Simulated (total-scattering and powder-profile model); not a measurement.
# Peak widths in the powder pattern of CaV₂O₅: size and strain

CaV₂O₅, orthorhombic, space group Pmmn (No. 59), a = 3.573 Å, b = 11.333 Å and c = 4.958 Å (computed by DFT). The lines were simulated for neutrons of 1.594 Å with everything equal but the crystallites: large ones, ones of 8 nm and 5 nm, and ones with a microstrain of 0.4 %. The left panel shows the shape that the simulation gives one line, without its neighbours; the right one shows the widths of all lines.

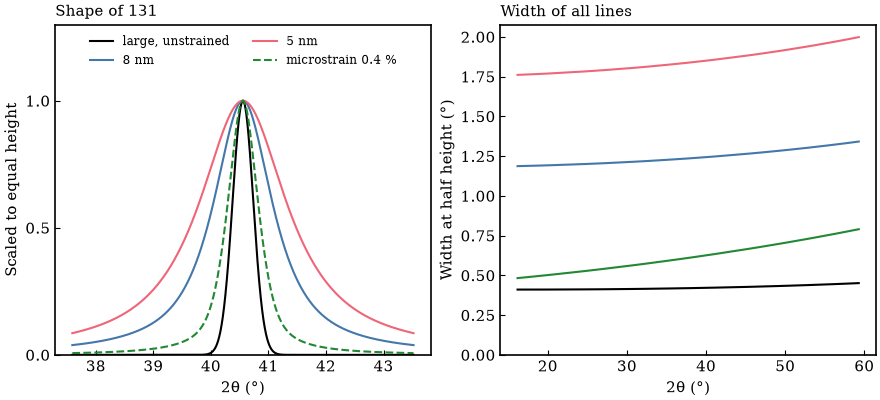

(131) at 40.6° is 0.422° wide for large, unstrained crystallites, which is the instrument's share, and 1.853° for crystallites of 5 nm. Scherrer's formula D = 0.9λ/(β cos θ), with the difference of 1.431° as β, gives 6.1 nm against the 5 nm put in; the two widths don't simply add, since the instrument's part is Gaussian and that of the size Lorentzian. Microstrain, a spread of the lattice constants, broadens lines by 4ε tan θ and so acts most at high angles (0.483° to 0.790° wide over this range at 0.4 %), while the size broadens them by 1/cos θ, nearly evenly at low angles. That difference tells the two apart.
